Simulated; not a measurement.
# MnI2 (model structure) sheet: optical absorption

Wanted: the polarisability per area and the absorbance of a MnI2 (model structure) sheet. The structure is a model built here, which may or may not match a known phase.

Method: DFT, PBE+U, plane-wave PAW, default files, scalar-relativistic, independent-particle optical response without local fields.

## Step 1: Starting point

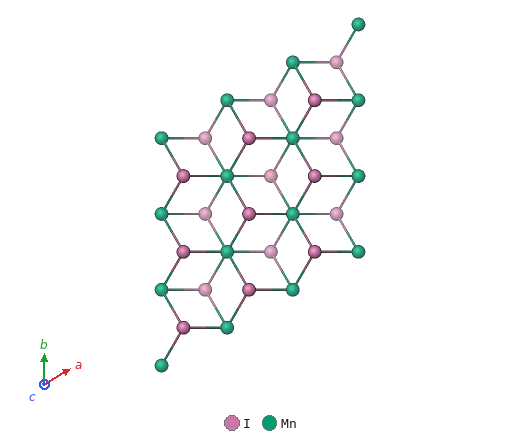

The starting structure, seen from above (iodine pink, manganese teal). 3×3×1 cells are drawn. Some periodic images of atoms are drawn too.

The cell holds 3 atoms: 2 I and 1 Mn. Cell: a = 4.224 Å, b = 4.224 Å, c = 30.361 Å, α = 90.0°, β = 90.0°, γ = 60.0°. All Br replaced by I in a single layer of MnBr2. Vacuum lies along c. The height across the vacuum is the one that the program set for its solve, not the one typed.

## Step 2: Relaxation

The structure was built or cut out here, so it is relaxed before any spectrum is computed.

This step: DFT, PBE+U, plane-wave PAW, default files, scalar-relativistic, relaxation.

File input.yaml:

```yaml
crystal:
  lattice:
    - [4.22412558, 0.0, 0.0]
    - [2.11206278, 3.65820006, 0.0]
    - [0.0, 0.0, 19.00877751]
  atoms:
    - { symbol: I, position: [0.66666667, 0.66666667, 0.41371666] }
    - { symbol: I, position: [0.33333333, 0.33333333, 0.58628334] }
    - { symbol: Mn, position: [0.0, 0.0, 0.5], spin: 4.0 }
  periodic: [true, true, false]
magnetization:
  spin_polarized: true
kpoints:
  mp_grid: { grid: [7, 7, 1] }
scf:
  occupations: { method: fermi_dirac, width: 0.05 }
hamiltonian:
  xc: pbe
  pseudopotentials: { kind: paw }
  hubbard: [{ species: Mn, l: d, u_eff: 3.9 }]
output:
  forces: true
  stress: true
relax:
  f_tol: 0.02
  max_steps: 50
  cell: {}
```

Command:

```sh
dft run input.yaml --threads 4 --pin off --max-ram 8192MiB --backend cpu --events-out ev --progress --plain --runs-dir out
```

Numbers of over 12 decimals in the logs are rounded to 6 here.

What it wrote:

```text
Warning: crystal.periodic: the lattice vector that does not repeat stood 0.000° off the slab's normal, 19.009 Å along it as the deck builds it. The run solves the slab on a vector along the normal, 30.361 Å long, with every atom where it was (on the deck's vector they left 15.73 Å outside them, and the widest stretch free of ions among them is 1.64 Å). A fractional position that the run reports is one of the run's ce [...]
crystal.periodic: the lattice vector that does not repeat stood 0.000° off the slab's normal, 19.009 Å along it as the deck builds it. The run solves the slab on a vector along the normal, 30.361 Å long, with every atom where it was (on the deck's vector they left 15.73 Å outside them, and the widest stretch free of ions among them is 1.64 Å). A fractional position that the run reports is one of the run's cell, which [...]
I: projections on atomic orbitals take those of the free atom [Kr] 4d10 5s2 5p5, of charge +0.00 (hamiltonian.pseudopotentials.projection_atoms); the dataset's partial waves leave at most 9.4e-6 of an orbital's norm unspanned inside its sphere
Mn: projections on atomic orbitals take those of the free atom [Ne] 3s2 3p6 3d5 4s2, of charge +0.00 (hamiltonian.pseudopotentials.projection_atoms); the dataset's partial waves leave at most 9.0e-7 of an orbital's norm unspanned inside its sphere
Engine: dft, x86_64-unknown-linux-gnu
Pseudopotentials: kind: paw
Pseudopotential: I, paw, valence charge 17, recommended cutoff 420 eV (normal), I.paw
Pseudopotential: Mn, paw, valence charge 15, recommended cutoff 420 eV (normal), Mn.paw
Functional definition: PBE
  parameter kappa = 0.804
  parameter beta = 0.066725
  exchange = pbe_x(kappa = kappa, mu = beta*pi^2/3)
  correlation = pbe_c(beta = beta)
Crystal: 3 atoms, lattice volume = 469.153 Å³
Basis set: ecut = 420 eV, 9095 PW (Γ), exchange–correlation on 60×60×432 points (8 copies of the dense FFT grid, shifted against one another)
Bands: 32, of which v1, the nominal top of the filled ones, is band 25 counted from 1 (24 counted from 0)
Symmetry: 12 space group operations
Space group: P-3m1 (ITA 164), of the structure as read, at distance tolerance 7.8e-5 Å
Magnetic group: BNS 164.85 (UNI 1315), of the structure as read, at distance tolerance 7.8e-5 Å
k-points: 8 of 49
Non-local potential: I, projectors of the file, l = 0: 2, l = 1: 2, l = 2: 2, l = 3: 2
Non-local potential: Mn, projectors of the file, l = 0: 3, l = 1: 2, l = 2: 3, l = 3: 1
PAW form: soft (Blöchl's): semilocal exchange-correlation on the pseudo side does not see the compensation charge
PAW one-centre angular grid: I, 590 points (default); XC on 64 Gauss nodes
PAW one-centre angular grid: Mn, 590 points (default); XC on 64 Gauss nodes
Initial density: superposition of atomic densities (neutral atoms: chi_scale 0, normalization atom)
Starting moments: Σ|m| = 4 μB on 1 of 3 sites
Initial wavefunctions: pseudopotential atomic-orbital guess
Functional: x = pbe(κ = 0.804, μ = 0.219515), c = pbe(β = 0.066725)
iter 1 solved again at ethr=6.72e-4 eV; its pass at ethr=3.10e-3 eV (dr2=3.29e-1 eV) is discarded
SCF iter   1: F=—  HF=-18925.037714 eV  |F-HF|=—  |Δ(HF+E_count)|=         —  Δρ=1.97e-2 (↑1.97e-2 ↓1.33e-2)  dr2=3.25e-1  dr2_m=1.11e0  M=5.000 μB ∫|m|=5.000 μB  β_m=1.00  ethr=6.72e-4  ⟨swp⟩=2.1  Hψ=4487  notcnv=0
preconditioner: auto → Resta (q_TF=auto, 1.872 Å⁻¹)  ε∞=1.7  [insulator: Δε(μ)=2.164 eV  Ē_g=9.214 eV  σ=0.050 eV  W_gap=1.00  n_scr=60 (ndim 8)  ℏωp=7.9 eV  f_vac=0.762  D(μ)=0.00/eV (n_scr^D=0)  ε∞_Penn≈1.7  vacuum switching on, ρ_ref=6.2e-3 e/Å³]
spin=Collinear: Resta preconditioning applied to the charge; magnetization (m = ρ↑ − ρ↓) channel mixes plain (no charge-response kernel on spin).
SCF iter   2: F=—  HF=-18925.085250 eV  |F-HF|=—  |Δ(HF+E_count)|=   4.75e-2  Δρ=3.04e-3 (↑3.04e-3 ↓2.77e-3)  dr2=1.28e-1  dr2_m=2.11e-3  M=5.000 μB ∫|m|=5.001 μB  β_m=1.00  ethr=6.64e-4  ⟨swp⟩=3.2  Hψ=1016  notcnv=0  defer=1
SCF iter   3: F=—  HF=-18925.219090 eV  |F-HF|=—  |Δ(HF+E_count)|=   1.34e-1  Δρ=1.02e-3 (↑9.22e-4 ↓1.02e-3)  dr2=1.13e-2  dr2_m=7.91e-5  M=5.000 μB ∫|m|=5.003 μB  β_m=1.00  ethr=2.62e-4  ⟨swp⟩=3.4  Hψ=1156  notcnv=0  defer=5
SCF iter   4: F=—  HF=-18925.292595 eV  |F-HF|=—  |Δ(HF+E_count)|=   7.35e-2  Δρ=5.50e-4 (↑5.50e-4 ↓4.76e-4)  dr2=2.43e-3  dr2_m=1.74e-4  M=5.000 μB ∫|m|=5.004 μB  β_m=1.00  ethr=2.31e-5  ⟨swp⟩=2.4  Hψ=953  notcnv=0  defer=8
SCF iter   5: F=—  HF=-18925.327163 eV  |F-HF|=—  |Δ(HF+E_count)|=   3.46e-2  Δρ=2.18e-4 (↑1.92e-4 ↓2.18e-4)  dr2=2.64e-4  dr2_m=8.27e-5  M=5.000 μB ∫|m|=5.004 μB  β_m=1.00  ethr=4.96e-6  ⟨swp⟩=2.3  Hψ=964  notcnv=0  defer=9
SCF iter   6: F=—  HF=-18925.344758 eV  |F-HF|=—  |Δ(HF+E_count)|=   1.76e-2  Δρ=1.45e-4 (↑1.45e-4 ↓1.04e-4)  dr2=5.70e-5  dr2_m=5.68e-5  M=5.000 μB ∫|m|=5.004 μB  β_m=1.00  ethr=5.40e-7  ⟨swp⟩=3.0  Hψ=1058  notcnv=0  defer=9
SCF iter   7: F=—  HF=-18925.353837 eV  |F-HF|=—  |Δ(HF+E_count)|=   9.08e-3  Δρ=7.99e-5 (↑7.99e-5 ↓5.84e-5)  dr2=7.21e-6  dr2_m=1.78e-5  M=5.000 μB ∫|m|=5.004 μB  β_m=0.30  ethr=1.16e-7  ⟨swp⟩=3.0  Hψ=1096  notcnv=0  defer=9
Mixer restart at iter 7: flushing history
spin-set hold released at iteration 7 (site moments contracting): the magnetisation degrees of freedom join the quasi-Newton model from the next iteration; the mixer history was flushed
SCF iter   8: F=—  HF=-18925.358808 eV  |F-HF|=—  |Δ(HF+E_count)|=   4.97e-3  Δρ=1.06e-4 (↑1.06e-4 ↓8.61e-5)  dr2=7.57e-6  dr2_m=3.75e-5  M=5.000 μB ∫|m|=5.004 μB  β_m=0.65  ethr=1.47e-8  ⟨swp⟩=3.0  Hψ=1049  notcnv=0  defer=9
SCF iter   9: F=—  HF=-18925.363857 eV  |F-HF|=—  |Δ(HF+E_count)|=   5.05e-3  Δρ=6.05e-5 (↑6.05e-5 ↓5.99e-5)  dr2=3.62e-6  dr2_m=1.52e-5  M=5.000 μB ∫|m|=5.004 μB  β_m=0.79  ethr=1.47e-8  ⟨swp⟩=4.0  Hψ=1459  notcnv=0  defer=11
SCF iter  10: F=—  HF=-18925.363865 eV  |F-HF|=—  |Δ(HF+E_count)|=   7.22e-6  Δρ=2.06e-5 (↑1.09e-5 ↓2.06e-5)  dr2=9.17e-6  dr2_m=5.76e-7  M=5.000 μB ∫|m|=5.004 μB  β_m=0.72  ethr=7.38e-9  ⟨swp⟩=3.2  Hψ=966  notcnv=0  defer=11
SCF iter  11: F=—  HF=-18925.363863 eV  |F-HF|=—  |Δ(HF+E_count)|=   1.54e-6  Δρ=1.21e-5 (↑1.21e-5 ↓3.05e-6)  dr2=1.43e-6  dr2_m=1.51e-7  M=5.000 μB ∫|m|=5.004 μB  β_m=0.61  ethr=7.38e-9  ⟨swp⟩=3.0  Hψ=1003  notcnv=0  defer=12
SCF iter  12: F=-18925.363863 eV  HF=-18925.363863 eV  |F-HF|=8.36e-8  |Δ(HF+E_count)|=   2.96e-7  Δρ=1.95e-6 (↑1.77e-6 ↓1.95e-6)  dr2=9.78e-8  dr2_m=1.53e-9  M=5.000 μB ∫|m|=5.004 μB  ethr=2.04e-10  ⟨swp⟩=4.9  Hψ=2384  notcnv=0
SCF 1 converged in 12 iterations: F = -18925.363863 eV  dr2 = 9.78e-8
[...]
--- Relaxed structure (3 steps of the walk, 3 accepted, 1 SCFs on fresh bases) ---
  F+E_penalty+E_count = -18925.36879725 eV   max|allowed force component| = 1.917e-3 eV/Å   (the final SCF, on the basis selected at the relaxed cell)
  cell:  # Å, volume = 468.2989 Å³
    - [4.220281, 5.768247404019718e-9, 0]
    - [2.110140, 3.654870, 0]
    - [0, 0, 30.360563]
  atoms:
    - { symbol: I, position: [0.666667, 0.666667, 0.257912] }
    - { symbol: I, position: [0.333333, 0.333333, 0.368189] }
    - { symbol: Mn, position: [0, 0, 0.313050] }
--- Search for a lower minimum behind the relaxation: the rows below count on from the relaxation's ---
iter 1 solved again at ethr=7.13e-4 eV; its pass at ethr=3.10e-3 eV (dr2=3.49e-1 eV) is discarded
SCF iter   1: F=—  HF=-18924.726564 eV  |F-HF|=—  |Δ(HF+E_count)|=         —  Δρ=1.81e-2 (↑1.81e-2 ↓1.25e-2)  dr2=3.47e-1  dr2_m=9.20e-1  M=5.000 μB ∫|m|=5.000 μB  β_m=1.00  ethr=7.13e-4  ⟨swp⟩=2.0  Hψ=4520  notcnv=0
preconditioner: auto → Resta (q_TF=auto, 1.873 Å⁻¹)  ε∞=1.7  [insulator: Δε(μ)=2.140 eV  Ē_g=9.140 eV  σ=0.050 eV  W_gap=1.00  n_scr=60 (ndim 8)  ℏωp=7.9 eV  f_vac=0.760  D(μ)=0.00/eV (n_scr^D=0)  ε∞_Penn≈1.7  vacuum switching on, ρ_ref=6.1e-3 e/Å³]
spin=Collinear: Resta preconditioning applied to the charge; magnetization (m = ρ↑ − ρ↓) channel mixes plain (no charge-response kernel on spin).
SCF iter   2: F=—  HF=-18924.769398 eV  |F-HF|=—  |Δ(HF+E_count)|=   4.28e-2  Δρ=2.99e-3 (↑2.51e-3 ↓2.99e-3)  dr2=1.30e-1  dr2_m=1.96e-3  M=5.000 μB ∫|m|=5.002 μB  β_m=1.00  ethr=7.08e-4  ⟨swp⟩=3.2  Hψ=1147  notcnv=0  defer=1
SCF iter   3: F=—  HF=-18925.074531 eV  |F-HF|=—  |Δ(HF+E_count)|=   3.05e-1  Δρ=1.37e-3 (↑1.37e-3 ↓1.31e-3)  dr2=2.20e-2  dr2_m=1.14e-4  M=5.000 μB ∫|m|=5.003 μB  β_m=1.00  ethr=2.65e-4  ⟨swp⟩=3.3  Hψ=875  notcnv=0  defer=2
SCF iter   4: F=—  HF=-18925.224442 eV  |F-HF|=—  |Δ(HF+E_count)|=   1.50e-1  Δρ=5.32e-4 (↑5.32e-4 ↓4.99e-4)  dr2=3.12e-3  dr2_m=3.00e-5  M=5.000 μB ∫|m|=5.004 μB  β_m=1.00  ethr=4.50e-5  ⟨swp⟩=2.7  Hψ=1125  notcnv=0  defer=10
SCF iter   5: F=—  HF=-18925.297065 eV  |F-HF|=—  |Δ(HF+E_count)|=   7.26e-2  Δρ=2.14e-4 (↑2.14e-4 ↓1.81e-4)  dr2=2.73e-4  dr2_m=5.82e-5  M=5.000 μB ∫|m|=5.004 μB  β_m=1.00  ethr=6.36e-6  ⟨swp⟩=2.2  Hψ=964  notcnv=0  defer=10
SCF iter   6: F=—  HF=-18925.332309 eV  |F-HF|=—  |Δ(HF+E_count)|=   3.52e-2  Δρ=8.27e-5 (↑7.63e-5 ↓8.27e-5)  dr2=2.03e-5  dr2_m=1.67e-5  M=5.000 μB ∫|m|=5.004 μB  β_m=1.00  ethr=5.57e-7  ⟨swp⟩=3.0  Hψ=1024  notcnv=0  defer=10
SCF iter   7: F=—  HF=-18925.350351 eV  |F-HF|=—  |Δ(HF+E_count)|=   1.80e-2  Δρ=6.58e-5 (↑6.58e-5 ↓4.68e-5)  dr2=7.96e-6  dr2_m=1.09e-5  M=5.000 μB ∫|m|=5.004 μB  β_m=0.30  ethr=4.15e-8  ⟨swp⟩=3.0  Hψ=1083  notcnv=0  defer=10
Mixer restart at iter 7: flushing history
spin-set hold released at iteration 7 (site moments contracting): the magnetisation degrees of freedom join the quasi-Newton model from the next iteration; the mixer history was flushed
SCF iter   8: F=—  HF=-18925.359669 eV  |F-HF|=—  |Δ(HF+E_count)|=   9.32e-3  Δρ=8.19e-5 (↑8.19e-5 ↓5.98e-5)  dr2=7.60e-6  dr2_m=1.98e-5  M=5.000 μB ∫|m|=5.004 μB  β_m=0.65  ethr=1.62e-8  ⟨swp⟩=2.9  Hψ=1042  notcnv=0  defer=10
SCF iter   9: F=—  HF=-18925.368794 eV  |F-HF|=—  |Δ(HF+E_count)|=   9.13e-3  Δρ=4.39e-5 (↑3.60e-5 ↓4.39e-5)  dr2=1.85e-6  dr2_m=6.57e-6  M=5.000 μB ∫|m|=5.005 μB  β_m=0.80  ethr=1.55e-8  ⟨swp⟩=3.8  Hψ=1383  notcnv=0  defer=11
SCF iter  10: F=—  HF=-18925.368797 eV  |F-HF|=—  |Δ(HF+E_count)|=   3.12e-6  Δρ=1.95e-5 (↑1.95e-5 ↓9.35e-6)  dr2=1.23e-6  dr2_m=7.69e-7  M=5.000 μB ∫|m|=5.005 μB  β_m=0.90  ethr=3.77e-9  ⟨swp⟩=3.0  Hψ=987  notcnv=0  defer=13
SCF iter  11: F=—  HF=-18925.368798 eV  |F-HF|=—  |Δ(HF+E_count)|=   3.27e-7  Δρ=1.01e-5 (↑1.01e-5 ↓6.40e-6)  dr2=1.54e-6  dr2_m=2.64e-8  M=5.000 μB ∫|m|=5.005 μB  β_m=0.69  ethr=2.52e-9  ⟨swp⟩=3.1  Hψ=1003  notcnv=0  defer=13
iter 12 met the thresholds in force, and the SCF goes on: an eigenvalue changes by 0.17 meV, over its tolerance of 0.06 meV (output.eigenvalues, Limitations)
SCF iter  12: F=-18925.368797 eV  HF=-18925.368797 eV  |F-HF|=2.04e-9  |Δ(HF+E_count)|=   5.02e-7  Δρ=4.21e-7 (↑4.21e-7 ↓3.48e-7)  dr2=3.42e-9  dr2_m=2.96e-10  M=5.000 μB ∫|m|=5.005 μB  β_m=0.78  ethr=2.04e-10  ⟨swp⟩=2.9  Hψ=1874  notcnv=0
iter 13 met the thresholds in force, and the SCF goes on: an eigenvalue changes by 0.18 meV, over its tolerance of 0.06 meV (output.eigenvalues, Limitations)
SCF iter  13: F=-18925.368797 eV  HF=-18925.368797 eV  |F-HF|=1.28e-9  |Δ(HF+E_count)|=  6.69e-10  Δρ=3.03e-7 (↑3.03e-7 ↓2.50e-7)  dr2=1.52e-9  dr2_m=7.64e-11  M=5.000 μB ∫|m|=5.005 μB  β_m=1.00  ethr=6.98e-12  ⟨swp⟩=1.6  Hψ=1720  notcnv=0
Mixer restart at iter 13: flushing history
SCF iter  14: F=-18925.368797 eV  HF=-18925.368797 eV  |F-HF|=1.20e-8  |Δ(HF+E_count)|=   2.78e-9  Δρ=7.93e-7 (↑7.93e-7 ↓4.82e-7)  dr2=1.21e-8  dr2_m=1.55e-10  M=5.000 μB ∫|m|=5.005 μB  ethr=3.10e-12  ⟨swp⟩=2.0  Hψ=1696  notcnv=0
SCF 1 converged in 14 iterations: F = -18925.368797 eV  dr2 = 1.21e-8
a single-point calculation of the run's input, under the relaxation's own `scf.mixing.negative_modes` where the relaxation goes by `scf.lower_state_search: light` itself or types `scf.max_iter`, was made at the relaxed geometry, from the atoms, in 14 SCF iterations in all. It converged +0.0 meV from the relaxation's final energy, with moments (0.04, 0.04, 4.66 Bohr magnetons, atom by atom), which does not count as lower, and the relaxation's result stands. No further magnetic order was relaxed to its end, and one can end lower (see `relax.adjacent_minimum`).
SCF converged after 6 iterations
Magnetization: 5.0000 μB (27.0000 up, 22.0000 down)
Absolute magnetization: 5.0039 μB (∫|ρ↑−ρ↓|, with the PAW one-centre terms)
Spin contamination: 0.0135 ħ² per cell (⟨S²⟩ above its minimum at these occupations)
Per-site moments (μB) at R_I (Å): [(0.040347, 1.219445), (0.040347, 1.219445), (4.660781, 1.219445)]
Free energy (F): -18925.368797 eV
Harris-Foulkes:  -18925.368797 eV  (|F-HF|=5.82e-11)
Internal energy: -18925.368797 eV  (E = F + TS)
E sigma→0 (E₀):  -18925.368797 eV
Fermi energy:    -4.623410 eV
--- Per-component energies (eV) ---
  E_band       = -1713.815281
  E_kinetic    = 672.351784
  E_local      = -89263.191888  (includes V_loc(G=0)·N_el)
  E_nonlocal   = 72.374442
  E_hartree    = 44176.843525
  E_xc         = -364.922113
  E_vxc        = -396.065926  (∫ρ·V_xc dr)
  E_hubbard    = 0.460685  (on-site DFT+U / exact-exchange correction)
  E_vhub       = -9.302173  (the Hubbard potential's part of the band-sum identity)
  E_paw        = -10940.475800  (= ΣΔE_a)
  E_vpaw       = -1143.668610  (= ΣTr[D̂ρ^β])
  E_aug_tail   = -0.000057  (compensation charges beyond the density's cutoff)
  E_ewald      = 36721.190624
  E_smearing   = -0.000000  (= −TS)
  E_closure    = 0.000000  (closes the sum)
  Σ components = -18925.368797   (vs F -18925.368797, Δ=0.00e0)
--- Forces (eV/Å), atoms counted from 1 ---
  atom   1  I      0.00000000     0.00000000     0.00191743
  atom   2  I     -0.00000000    -0.00000000    -0.00191743
  atom   3  Mn     0.00000000     0.00000000     0.00000000
  max |Σ_I F_I| component: 4.63e-18 eV/Å
--- 2D stress c σ (N/m, compression-positive) ---
        0.012263       0.000000      -0.000000
        0.000000       0.012263       0.000000
       -0.000000       0.000000       0.000000
  P = ½ c Tr σ = 0.0123 N/m
--- Relaxed structure (3 steps of the walk, 3 accepted, 1 SCFs on fresh bases) ---
  F+E_penalty+E_count = -18925.36879725 eV   max|allowed force component| = 1.917e-3 eV/Å   (the final SCF, on the basis selected at the relaxed cell)
  cell:  # Å, volume = 468.2989 Å³
    - [4.220281, 5.768247404019718e-9, 0]
    - [2.110140, 3.654870, 0]
    - [0, 0, 30.360563]
  atoms:
    - { symbol: I, position: [0.666667, 0.666667, 0.257912] }
    - { symbol: I, position: [0.333333, 0.333333, 0.368189] }
    - { symbol: Mn, position: [0, 0, 0.313050] }
```

Wall time 27 s (4 threads of Intel Xeon Platinum 8259CL at 2.50GHz (Skylake/Cascade Lake), shared host); peak memory 1.1 GiB; 98 s of CPU time.

With the open boundary the program solves in a cell lengthened to 30.4 Å along the normal; volumes below are of that cell.

Step by step:

| step | energy less that of the first step (eV) | largest force component (eV/Å) | volume (Å³) |
| --- | --- | --- | --- |
| 1 | 0.0000 | 0.1555 | 469.15 |
| 2 | -0.0021 | 0.1149 | 467.08 |
| 3 | -0.0050 | 0.0017 | 468.30 |
| 4* | -0.0049 | 0.0019 | 468.30 |
| 4* | -0.0049 | 0.0019 | 468.30 |

Relaxation steps marked * repeat the geometry before them on a plane-wave basis chosen anew for their cell, so energy and pressure can jump there.

The run keeps the 12 symmetry operations that it works with, so distortions that break them were not tested.

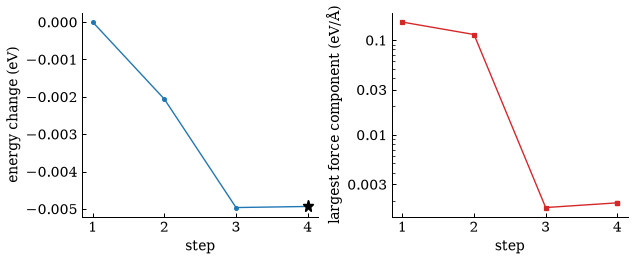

Energy and largest force along the relaxation. Stars mark steps on a basis chosen anew.

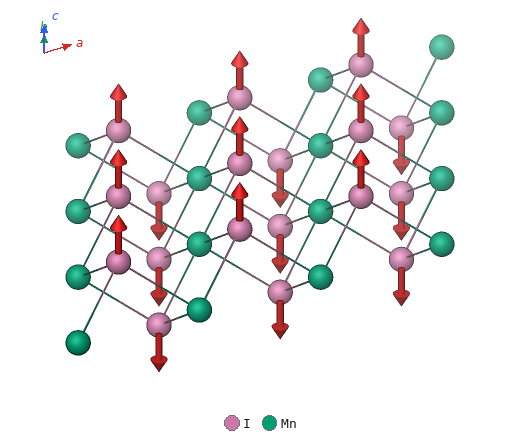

Displacements in the relaxation, exaggerated, measured against the changing cell; the longest in the cell stands for 0.03 Å. 3×3×1 cells are drawn. Some periodic images of atoms are drawn too.

| cell as run | before | after | change |
| --- | --- | --- | --- |
| a (Å) | 4.224 | 4.220 | -0.1 % |
| b (Å) | 4.224 | 4.220 | -0.1 % |

The atoms that moved most (Å, along periodic axes as changes of fractional coordinates times the final cell, across vacuum about the mean position):

| atom | dx | dy | dz | length |
| --- | --- | --- | --- | --- |
| I1 | 0.000 | 0.000 | -0.034 | 0.034 |
| I2 | 0.000 | 0.000 | 0.034 | 0.034 |

Final coordinates:

```cif
data_structure
_symmetry_space_group_name_H-M 'P 1'
_symmetry_Int_Tables_number 1
_cell_length_a 4.2203
_cell_length_b 4.2203
_cell_length_c 30.3606
_cell_angle_alpha 90.000
_cell_angle_beta 90.000
_cell_angle_gamma 60.000
_cell_volume 468.30
loop_
_atom_site_label
_atom_site_type_symbol
_atom_site_fract_x
_atom_site_fract_y
_atom_site_fract_z
_atom_site_occupancy
I1 I 0.66667 0.66667 0.25791 1
I2 I 0.33333 0.33333 0.36819 1
Mn3 Mn 0.00000 0.00000 0.31305 1
```

The relaxation ends with a largest force component of 0.0019 eV/Å.

[end of part 1 of 2]

[Logs are printed without paths, hosts, clocks, repeated set-up lines and the standing remarks that a program may print on its own settings, such as how far it seeks lower states.]

[Hosts, paths, dates, database ids (printed as entryN), source tags and the programs' standing remarks are cut or masked in the printed files.]
